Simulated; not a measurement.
# Migration of O in Si

How high is the barrier in Si when interstitial O hops to an equivalent place? Supercell of 32 sites; relaxed ends, then a climbing-image band.

Program: an electronic-structure code. Level of theory: DFT PBEsol, scalar-relativistic, plane waves, PAW. These are calculated values, not measurements.

## (1) Starting point

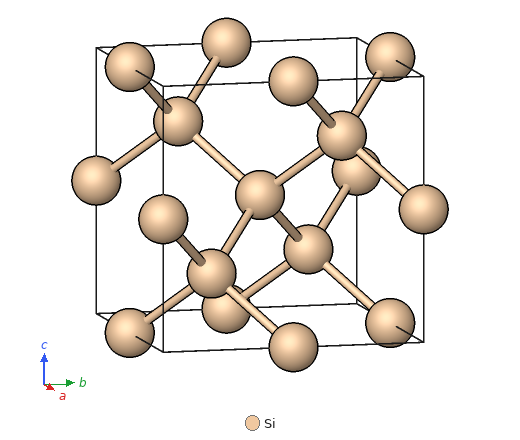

Start, viewed slightly off an axis; silicon light orange. The cell drawn here is the conventional one.

Coordinates:

```
Si
1.0
     0.00000    2.72185    2.72185
     2.72185    0.00000    2.72185
     2.72185    2.72185    0.00000
Si
2
Direct
  0.75000 0.75000 0.75000
  0.50000 0.50000 0.50000
```

Source of the structure: the Materials Project (structure only).

## (2) Quick check of gap, pressure and forces

Contents of input.yaml:

```yaml
crystal:
  lattice:
    - [0.0, 2.72185119, 2.72185119]
    - [2.72185119, 0.0, 2.72185119]
    - [2.72185119, 2.72185119, 0.0]
  atoms:
    - { symbol: Si, position: [0.75, 0.75, 0.75] }
    - { symbol: Si, position: [0.5, 0.5, 0.5] }
basis:
  ecutwfc: 420
kpoints:
  mp_grid: { grid: [6, 6, 6] }
hamiltonian:
  xc: pbesol
scf:
  occupations: { method: gaussian, width: 0.1 }
output:
  forces: true
  stress: true
  eigenvalues: true
```

The run is started by

```bash
$ dft run input.yaml --threads 8 --pin off --max-ram 20480MiB --backend cpu --events-out ev --progress --plain --runs-dir out
```

What it wrote, shortened:

```text
[...]
SCF converged after 6 iterations
Free energy (F): -1242.959083 eV
[...]
E sigma→0 (E₀):  -1242.959083 eV
Entropy (-TS):   -0.000000 eV (-0.000 meV/atom)
Fermi energy:    6.410417 eV
[...]
--- Forces (eV/Å), atoms counted from 1 ---
  atom   1  Si    -0.00000000    -0.00000000     0.00000000
  atom   2  Si     0.00000000     0.00000000     0.00000000
[...]
--- Stress (GPa, compression-positive) ---
       -0.441901       0.000000       0.000000
        0.000000      -0.441901      -0.000000
       -0.000000       0.000000      -0.441901
  P = ⅓ Tr σ = -0.4419 GPa (-4.419 kbar)
--- Band table (eV; the first three rows and the last of 16) ---
  k-point 0: bands = ["-5.8255", "6.1153", "6.1153", "6.1153", "8.6284", "8.6284", "8.6284", "9.3443"]
[...]
```

Wall time 0.26 s (8 threads of Intel Xeon 6975P-C (Granite Rapids), shared host); peak memory 0.32 GiB.

Read-out: pressure -0.4 GPa, largest force 0.00 eV/Å, gap on this mesh 0.60 eV. The gap decides the next run's mesh: 8×8×8 points and a smearing of 0.02 eV.

## (3) The relaxation

Edit input.yaml of step 2 so:

```diff
@@ -11,3 +11,3 @@
 kpoints:
-  mp_grid: { grid: [6, 6, 6] }
+  mp_grid: { grid: [8, 8, 8] }
 hamiltonian:
@@ -15,3 +15,3 @@
 scf:
-  occupations: { method: gaussian, width: 0.1 }
+  occupations: { method: gaussian, width: 0.02 }
 output:
@@ -20 +20,6 @@
   eigenvalues: true
+relax:
+  adjacent_minimum: "off"
+  f_tol: 0.005
+  max_steps: 80
+  cell: { stress_tol: 0.05 }
```

The run is started by

```bash
$ dft run input.yaml --threads 8 --pin off --max-ram 20480MiB --backend cpu --events-out ev --progress --plain --runs-dir out
```

What it wrote:

```text
Warning: RAYON_NUM_THREADS=8 ignored (pool sized by the plan → 8); use --threads N
Engine: dft, x86_64-unknown-linux-gnu
Pseudopotentials: kind: paw
Pseudopotential: Si, paw, valence charge 4, recommended cutoff 420 eV (normal), Si.paw
Functional definition: PBEsol
  exchange = pbesol_x
  correlation = pbesol_c
Crystal: 2 atoms, lattice volume = 40.330 Å³
Basis set: ecut = 420 eV, 749 PW (Γ), exchange–correlation on 54×54×54 points (8 copies of the dense FFT grid, shifted against one another)
Bands: 8, of which v1, the nominal top of the filled ones, is band 4 counted from 1 (3 counted from 0)
Symmetry: 48 space group operations
Space group: Fd-3m (ITA 227), of the structure as read, at distance tolerance 3.4e-5 Å
k-points: 29 of 512
Non-local potential: Si, projectors of the file, l = 0: 2, l = 1: 2, l = 2: 2
PAW form: soft (Blöchl's): semilocal exchange-correlation on the pseudo side does not see the compensation charge
PAW frozen core: Si, regenerated for the run's functional, and the local potential with it (the file was generated under x = pbe(κ = 0.804, μ = 0.2195149727645171), c = pbe(β = 0.06672455060314922))
PAW one-centre angular grid: Si, 110 points (default); XC on 64 Gauss nodes
Initial density: superposition of atomic densities (neutral atoms: chi_scale 0, normalization atom), corrected by the library's trained network
Initial wavefunctions: pseudopotential atomic-orbital guess
Functional: x = pbesol(κ = 0.804, μ = 0.12345679012345678), c = pbesol(β = 0.046)
SCF iter   1: F=—  HF=-1242.980951 eV  |F-HF|=—  |Δ(HF+E_count)|=         —  Δρ=2.87e-3  dr2=3.78e-3  ethr=1.77e-3  ⟨swp⟩=6.1  Hψ=2110  notcnv=0
preconditioner: auto → none  [insulator: Δε(μ)=0.497 eV  Ē_g=9.392 eV  σ=0.020 eV  W_gap=1.00  n_scr=8 (ndim 8)  ℏωp=16.5 eV  f_vac=0.000  D(μ)=0.00/eV (n_scr^D=0)  ε∞_Penn≈4.1]
SCF iter   2: F=—  HF=-1242.980526 eV  |F-HF|=—  |Δ(HF+E_count)|=   4.24e-4  Δρ=1.09e-3  dr2=4.53e-4  ethr=4.72e-5  ⟨swp⟩=2.5  Hψ=595  notcnv=0
SCF iter   3: F=—  HF=-1242.980505 eV  |F-HF|=—  |Δ(HF+E_count)|=   2.13e-5  Δρ=1.78e-4  dr2=7.82e-6  ethr=5.66e-6  ⟨swp⟩=2.0  Hψ=348  notcnv=0
SCF iter   4: F=—  HF=-1242.980501 eV  |F-HF|=—  |Δ(HF+E_count)|=   3.50e-6  Δρ=1.69e-5  dr2=8.77e-8  ethr=9.77e-8  ⟨swp⟩=2.0  Hψ=328  notcnv=0
iter 5 did not close the SCF: its close was put off for the readings that it lacked (scf_convergence_deferred on its scf_iter line)
SCF iter   5: F=-1242.980501 eV  HF=-1242.980501 eV  |F-HF|=5.40e-10  |Δ(HF+E_count)|=   1.46e-8  Δρ=4.71e-6  dr2=4.98e-9  ethr=1.10e-9  ⟨swp⟩=1.9  Hψ=314  notcnv=0
SCF iter   6: F=-1242.980501 eV  HF=-1242.980501 eV  |F-HF|=1.84e-11  |Δ(HF+E_count)|=   1.02e-9  Δρ=4.49e-7  dr2=5.44e-11  ethr=6.22e-11  ⟨swp⟩=1.6  Hψ=717  notcnv=0
SCF 1 converged in 6 iterations: F = -1242.980501 eV  dr2 = 5.44e-11
relax step   1: F+E_penalty+E_count = -1242.98050141 eV  Δ(F+E_penalty+E_count) = +0.000e0 eV  max|allowed force component| = 9.830e-18 eV/Å  Δτ_max = 0.0000 Å  P = -0.506 GPa  Ω = 40.330 Å³  (6 SCF iters, dr2 threshold 1.00e-7 eV, accepted)
Crystal: 2 atoms, lattice volume = 40.161 Å³
Initial density: handed on by an earlier stage of this run
Initial wavefunctions: those handed on with the density
iter 1 solved again at ethr=4.12e-7 eV; its pass at ethr=3.10e-3 eV (dr2=3.30e-5 eV) is discarded
SCF iter   1: F=—  HF=-1242.980878 eV  |F-HF|=—  |Δ(HF+E_count)|=         —  Δρ=2.45e-4  dr2=3.42e-5  ethr=4.12e-7  ⟨swp⟩=2.0  Hψ=2106  notcnv=0
preconditioner: auto → none  [insulator: Δε(μ)=0.515 eV  Ē_g=9.420 eV  σ=0.020 eV  W_gap=1.00  n_scr=8 (ndim 8)  ℏωp=16.6 eV  f_vac=0.000  D(μ)=0.00/eV (n_scr^D=0)  ε∞_Penn≈4.1]
SCF iter   2: F=—  HF=-1242.980860 eV  |F-HF|=—  |Δ(HF+E_count)|=   1.75e-5  Δρ=9.22e-5  dr2=4.27e-6  ethr=4.12e-7  ⟨swp⟩=1.6  Hψ=287  notcnv=0
SCF iter   3: F=-1242.980859 eV  HF=-1242.980859 eV  |F-HF|=5.16e-9  |Δ(HF+E_count)|=   1.22e-6  Δρ=1.06e-5  dr2=3.24e-8  ethr=2.50e-9  ⟨swp⟩=3.3  Hψ=1057  notcnv=0
SCF 2 converged in 3 iterations: F = -1242.980859 eV  dr2 = 3.24e-8
relax step   2: F+E_penalty+E_count = -1242.98085909 eV  Δ(F+E_penalty+E_count) = -3.577e-4 eV  max|allowed force component| = 7.517e-17 eV/Å  Δτ_max = 0.0000 Å  P = -0.118 GPa  Ω = 40.161 Å³  energy of the carried Pulay correction = +2.954e-5 eV  (3 SCF iters, dr2 threshold 2.00e-7 eV, accepted)
Crystal: 2 atoms, lattice volume = 40.111 Å³
iter 1 solved again at ethr=3.95e-8 eV; its pass at ethr=3.10e-3 eV (dr2=3.16e-6 eV) is discarded
SCF iter   1: F=—  HF=-1242.980894 eV  |F-HF|=—  |Δ(HF+E_count)|=         —  Δρ=7.71e-5  dr2=3.27e-6  ethr=3.95e-8  ⟨swp⟩=2.0  Hψ=2094  notcnv=0
preconditioner: auto → none  [insulator: Δε(μ)=0.511 eV  Ē_g=9.425 eV  σ=0.020 eV  W_gap=1.00  n_scr=8 (ndim 8)  ℏωp=16.6 eV  f_vac=0.000  D(μ)=0.00/eV (n_scr^D=0)  ε∞_Penn≈4.1]
SCF iter   2: F=—  HF=-1242.980887 eV  |F-HF|=—  |Δ(HF+E_count)|=   7.31e-6  Δρ=3.06e-5  dr2=4.48e-7  ethr=3.95e-8  ⟨swp⟩=1.5  Hψ=275  notcnv=0
SCF iter   3: F=-1242.980887 eV  HF=-1242.980887 eV  |F-HF|=1.46e-9  |Δ(HF+E_count)|=   9.42e-8  Δρ=3.86e-6  dr2=4.17e-9  ethr=4.35e-10  ⟨swp⟩=3.0  Hψ=925  notcnv=0
SCF 3 converged in 3 iterations: F = -1242.980887 eV  dr2 = 4.17e-9
relax step   3: F+E_penalty+E_count = -1242.98088670 eV  Δ(F+E_penalty+E_count) = -2.762e-5 eV  max|allowed force component| = 3.354e-17 eV/Å  Δτ_max = 0.0000 Å  P = +0.001 GPa  Ω = 40.111 Å³  energy of the carried Pulay correction = +3.850e-5 eV  (3 SCF iters, dr2 threshold 3.48e-8 eV, accepted)
Initial wavefunctions: pseudopotential atomic-orbital guess (no wavefunctions were taken with the density)
iter 1 solved again at ethr=8.87e-8 eV; its pass at ethr=3.10e-3 eV (dr2=7.10e-6 eV) is discarded
SCF iter   1: F=—  HF=-1242.980850 eV  |F-HF|=—  |Δ(HF+E_count)|=         —  Δρ=5.97e-6  dr2=5.03e-9  ethr=8.87e-8  ⟨swp⟩=3.0  Hψ=2827  notcnv=0
preconditioner: auto → none  [insulator: Δε(μ)=0.510 eV  Ē_g=9.425 eV  σ=0.020 eV  W_gap=1.00  n_scr=8 (ndim 8)  ℏωp=16.6 eV  f_vac=0.000  D(μ)=0.00/eV (n_scr^D=0)  ε∞_Penn≈4.1]
SCF iter   2: F=—  HF=-1242.980843 eV  |F-HF|=—  |Δ(HF+E_count)|=   7.26e-6  Δρ=2.95e-6  dr2=1.25e-9  ethr=6.29e-11  ⟨swp⟩=2.2  Hψ=343  notcnv=0
SCF iter   3: F=-1242.980843 eV  HF=-1242.980843 eV  |F-HF|=2.50e-12  |Δ(HF+E_count)|=   2.44e-9  Δρ=1.28e-7  dr2=4.79e-12  ethr=1.00e-12  ⟨swp⟩=4.4  Hψ=1080  notcnv=0
SCF 4 converged in 3 iterations: F = -1242.980843 eV  dr2 = 4.79e-12
relax step   4: F+E_penalty+E_count = -1242.98084310 eV  Δ(F+E_penalty+E_count) = +4.361e-5 eV  max|allowed force component| = 7.401e-17 eV/Å  Δτ_max = 0.0000 Å  P = -0.001 GPa  Ω = 40.111 Å³  stress off target by 9.78e-4 GPa  SCF on the basis re-selected at this cell (its energy is not comparable with the rows above)  (3 SCF iters)
basis re-selected at this cell: Δ(F+E_penalty+E_count) = +4.361e-5 eV, ΔP = -0.002 GPa vs the last step (what re-selecting the basis moved, of the pressure what is left beyond the Pulay correction that the steps carried, after the strain that the cell walked since its last selection, with what the two solves' SCF thresholds leave and, on support functions, any second-order correction that the steps lacked; it is no measure of the basis error at this ecutwfc). This SCF's stress stands 9.78e-4 GPa from its target on what of the cell is left free (relax.cell.stress_tol is 5.00e-2 GPa) and its largest allowed force component is 7.40e-17 eV/Å (relax.f_tol is 5.00e-3 eV/Å): within both
SCF converged after 3 iterations
Free energy (F): -1242.980843 eV
Harris-Foulkes:  -1242.980843 eV  (|F-HF|=2.50e-12)
Internal energy: -1242.980843 eV  (E = F + TS)
E sigma→0 (E₀):  -1242.980843 eV
Fermi energy:    6.420047 eV
--- Per-component energies (eV) ---
  E_band       = 8.680262
  E_kinetic    = 80.539834
  E_local      = -54.725440  (includes V_loc(G=0)·N_el)
  E_nonlocal   = 52.099475
  E_hartree    = 14.663448
  E_xc         = -109.326820
  E_vxc        = -93.621448  (∫ρ·V_xc dr)
  E_paw        = -997.894479  (= ΣΔE_a)
  E_vpaw       = -4.939052  (= ΣTr[D̂ρ^β])
  E_aug_tail   = 0.000012  (compensation charges beyond the density's cutoff)
  E_ewald      = -228.399994
  E_core_change = 0.063121  (= ΣΔE_core)
  E_smearing   = -0.000000  (= −TS)
  E_closure    = 0.000000  (closes the sum)
  Σ components = -1242.980843   (vs F -1242.980843, Δ=0.00e0)
--- Forces (eV/Å), atoms counted from 1 ---
  atom   1  Si    -0.00000000     0.00000000     0.00000000
  atom   2  Si     0.00000000     0.00000000    -0.00000000
  max |Σ_I F_I| component: 3.70e-17 eV/Å
--- Stress (GPa, compression-positive) ---
       -0.000978      -0.000000      -0.000000
       -0.000000      -0.000978      -0.000000
       -0.000000      -0.000000      -0.000978
  P = ⅓ Tr σ = -0.0010 GPa (-0.010 kbar)
--- Band table (eV; the first three rows and the last of 29) ---
  k-point 0: bands = ["-5.8112", "6.1653", "6.1653", "6.1653", "8.6838", "8.6838", "8.6838", "9.4561"]
  k-point 1: bands = ["-5.6067", "4.5530", "5.8735", "5.8735", "8.6045", "9.1106", "9.1106", "10.8091"]
  k-point 2: bands = ["-5.0095", "2.2171", "5.4014", "5.4014", "8.1181", "9.6238", "9.6238", "12.9904"]
  k-point 28: bands = ["-1.4895", "-1.4895", "2.2683", "2.2683", "10.3403", "10.3403", "11.1030", "11.1030"]
--- Relaxed structure (3 steps of the walk, 3 accepted, 1 SCFs on fresh bases) ---
  F+E_penalty+E_count = -1242.98084310 eV   max|allowed force component| = 7.401e-17 eV/Å   (the final SCF, on the basis selected at the relaxed cell)
  cell:  # Å, volume = 40.1106 Å³
    - [-2.706916392475782e-34, 2.716917138183993, 2.716917138183993]
    - [2.716917138183993, -1.592303760279871e-35, 2.716917138183993]
    - [2.716917138183993, 2.716917138183993, -6.369215041119489e-35]
  atoms:
    - { symbol: Si, position: [0.75, 0.75, 0.75] }
    - { symbol: Si, position: [0.5, 0.5, 0.5] }
```

Run time: 0.75 s. Hardware: 8 threads of Intel Xeon 6975P-C (Granite Rapids), shared host; peak memory 0.35 GiB.

The steps of the relaxation:

```csv
step,E - E(step 1) (eV/cell),largest force component (eV/Å),pressure (GPa),volume (Å³)
1,0.0000,0.0000,-0.51,40.33
2,-0.0004,0.0000,-0.12,40.16
3,-0.0004,0.0000,0.00,40.11
4,-0.0003,0.0000,0.00,40.11
```

Step 1 is the start. Step 4 repeats the geometry before it on a plane-wave basis chosen anew for that cell, so its energy need not be comparable with the rows above.

Lengths and angles in the start's conventional setting:

|  | before | after | change |
| --- | --- | --- | --- |
| a (Å) | 5.444 | 5.434 | -0.2 % |
| b (Å) | 5.444 | 5.434 | -0.2 % |
| c (Å) | 5.444 | 5.434 | -0.2 % |
| volume (Å³/atom) | 20.16 | 20.06 | -0.5 % |
| shortest distance (Å) | 2.357 | 2.353 | -0.2 % |
| space group (0.01 Å) | Fd-3m | Fd-3m | same |

The run keeps the 48 symmetry operations of the start, so it could not have lowered the symmetry.

## (4) The same system, input altered

Contents of input.yaml:

```yaml
crystal:
  lattice:
    - [0.0, 2.7169171382, 2.7169171382]
    - [2.7169171382, 0.0, 2.7169171382]
    - [2.7169171382, 2.7169171382, 0.0]
  atoms:
    - { symbol: Si, position: [0.75, 0.75, 0.75] }
    - { symbol: Si, position: [0.5, 0.5, 0.5] }
basis:
  ecutwfc: 420
kpoints:
  mp_grid: { grid: [8, 8, 8] }
hamiltonian:
  xc: pbesol
scf:
  occupations: { method: gaussian, width: 0.02 }
  max_iter: 80
output:
  forces: true
  eigenvalues: true
  stress: true
total_charge: 0.5
```

The run is started by

```bash
$ dft run input.yaml --threads 8 --pin off --max-ram 20480MiB --backend cpu --events-out ev --progress --plain --runs-dir out
```

What it wrote, shortened:

```text
Warning: RAYON_NUM_THREADS=8 ignored (pool sized by the plan → 8); use --threads N
[...]
[... 3 set-up lines as earlier in the session ...]
[...]
Crystal: 2 atoms, lattice volume = 40.111 Å³
Basis set: ecut = 420 eV, 749 PW (Γ), exchange–correlation on 54×54×54 points (8 copies of the dense FFT grid, shifted against one another)
[...]
--- Forces (eV/Å), atoms counted from 1 ---
  atom   1  Si    -0.00000000    -0.00000000    -0.00000000
  atom   2  Si    -0.00000000    -0.00000000    -0.00000000
[...]
--- Stress (GPa, compression-positive) ---
        5.227166      -0.000000       0.000000
        0.000000       5.227166      -0.000000
       -0.000000      -0.000000       5.227166
  P = ⅓ Tr σ = 5.2272 GPa (52.272 kbar)
--- Band table (eV; the first three rows and the last of 29) ---
  k-point 0: bands = ["-5.7854", "6.0939", "6.0939", "6.0939", "8.7600", "8.7600", "8.7600", "9.3940"]
[...]
```

It took 0.34 s on 8 threads of Intel Xeon 6975P-C (Granite Rapids), shared host; peak memory 0.32 GiB.

## (5) Checking the result

This run ends as converged. Convergence says nothing about whether the input makes sense.

Look at the input: total_charge is 0.5. The net charge is not the one intended, so the run treats another number of electrons.

To undo it: delete total_charge (the default then holds).

| run | ending | energy change | pressure (GPa) | gap (eV) | force (eV/Å) | cycles | time |
| --- | --- | --- | --- | --- | --- | --- | --- |
| step 3 | converged | - | 0.0 | 0.51 | 0.00 | - | 0.75 s |
| altered | converged | not comparable | 5.2 | 0.00 | 0.00 | 6 | 0.34 s |

Total energies don't compare across a change of charge; the pressure goes from 0.0 to 5.2 GPa and the Fermi level moves into a band, so no gap parts filled from empty levels (it was 0.51 eV). A charged periodic cell is neutralised by a uniform background, so its energy and pressure also depend on the cell's size.

## (6) Relaxation repeated

Edit input.yaml of step 3 so:

```diff
@@ -2,5 +2,5 @@
   lattice:
-    - [0.0, 2.72185119, 2.72185119]
-    - [2.72185119, 0.0, 2.72185119]
-    - [2.72185119, 2.72185119, 0.0]
+    - [0.0, 2.7169171382, 2.7169171382]
+    - [2.7169171382, 0.0, 2.7169171382]
+    - [2.7169171382, 2.7169171382, 0.0]
   atoms:
@@ -11,3 +11,3 @@
 kpoints:
-  mp_grid: { grid: [8, 8, 8] }
+  mp_grid: { grid: [12, 12, 12] }
 hamiltonian:
```

The run is started by

```bash
$ dft run input.yaml --threads 8 --pin off --max-ram 20480MiB --backend cpu --events-out ev --progress --plain --runs-dir out
```

What it wrote, shortened:

```text
Warning: RAYON_NUM_THREADS=8 ignored (pool sized by the plan → 8); use --threads N
[...]
[... 3 set-up lines as earlier in the session ...]
[...]
Crystal: 2 atoms, lattice volume = 40.111 Å³
Basis set: ecut = 420 eV, 749 PW (Γ), exchange–correlation on 54×54×54 points (8 copies of the dense FFT grid, shifted against one another)
[...]
--- Relaxed structure (1 steps of the walk, 1 accepted, 1 SCFs on fresh bases) ---
  F+E_penalty+E_count = -1242.98496677 eV   max|allowed force component| = 1.908e-17 eV/Å   (the final SCF, on the basis selected at the relaxed cell)
  cell:  # Å, volume = 40.1106 Å³
    - [0.0, 2.7169171382, 2.7169171382]
    - [2.7169171382, 0.0, 2.7169171382]
    - [2.7169171382, 2.7169171382, 0.0]
  atoms:
    - { symbol: Si, position: [0.7500000000000001, 0.7500000000000001, 0.7500000000000001] }
    - { symbol: Si, position: [0.5, 0.5, 0.5] }
```

Wall time 0.69 s (8 threads of Intel Xeon 6975P-C (Granite Rapids), shared host); peak memory 0.39 GiB.

Step by step:

```
step  E - E(step 1) (eV/cell)  largest force component (eV/Å)  pressure (GPa)  volume (Å³)
   1                   0.0000                          0.0000           -0.01        40.11
   2                   0.0000                          0.0000           -0.01        40.11
```

Step 1 is the start. Step 2 repeats the geometry before it on a plane-wave basis chosen anew for that cell, so its energy need not be comparable with the rows above.

Lengths and angles in the start's conventional setting:

|  | before | after | change |
| --- | --- | --- | --- |
| a (Å) | 5.434 | 5.434 | 0.0 % |
| b (Å) | 5.434 | 5.434 | 0.0 % |
| c (Å) | 5.434 | 5.434 | 0.0 % |
| volume (Å³/atom) | 20.06 | 20.06 | 0.0 % |
| shortest distance (Å) | 2.353 | 2.353 | 0.0 % |
| space group (0.01 Å) | Fd-3m | Fd-3m | same |

The run keeps the 48 symmetry operations of the start, so it could not have lowered the symmetry.

## (7) Variant: occupations.method tetrahedron_uncorrected, width left out

Edit input.yaml of step 6 so:

```diff
@@ -15,11 +15,6 @@
 scf:
-  occupations: { method: gaussian, width: 0.02 }
+  occupations: { method: tetrahedron_uncorrected }
 output:
   forces: true
+  eigenvalues: true
   stress: true
-  eigenvalues: true
-relax:
-  adjacent_minimum: "off"
-  f_tol: 0.005
-  max_steps: 80
-  cell: { stress_tol: 0.05 }
```

The run is started by

```bash
$ dft run input.yaml --threads 8 --pin off --max-ram 20480MiB --backend cpu --events-out ev --progress --plain --runs-dir out
```

What it wrote, shortened:

```text
Warning: RAYON_NUM_THREADS=8 ignored (pool sized by the plan → 8); use --threads N
[...]
[... 3 set-up lines as earlier in the session ...]
[...]
Crystal: 2 atoms, lattice volume = 40.111 Å³
Basis set: ecut = 420 eV, 749 PW (Γ), exchange–correlation on 54×54×54 points (8 copies of the dense FFT grid, shifted against one another)
[...]
--- Forces (eV/Å), atoms counted from 1 ---
  atom   1  Si     0.00000000    -0.00000000     0.00000000
  atom   2  Si     0.00000000     0.00000000    -0.00000000
[...]
--- Stress (GPa, compression-positive) ---
       -0.008930       0.000000      -0.000000
        0.000000      -0.008930      -0.000000
       -0.000000       0.000000      -0.008930
  P = ⅓ Tr σ = -0.0089 GPa (-0.089 kbar)
--- Band table (eV; the first three rows and the last of 72) ---
  k-point 0: bands = ["-5.8126", "6.1634", "6.1634", "6.1634", "8.6828", "8.6828", "8.6828", "9.4543"]
[...]
```

Run time: 0.37 s. Hardware: 8 threads of Intel Xeon 6975P-C (Granite Rapids), shared host; peak memory 0.37 GiB.

| run | ending | energy change | pressure (GPa) | gap (eV) | force (eV/Å) | cycles | time |
| --- | --- | --- | --- | --- | --- | --- | --- |
| step 6 | converged | 0 | 0.0 | 0.46 | 0.00 | - | 0.69 s |
| variant | converged | 0.0 meV/atom (σ→0) | 0.0 | 0.46 | 0.00 | 6 | 0.37 s |

The changed input (smearing) leaves the energy the same to the digits printed.

(Continued in part 2 of 3.)
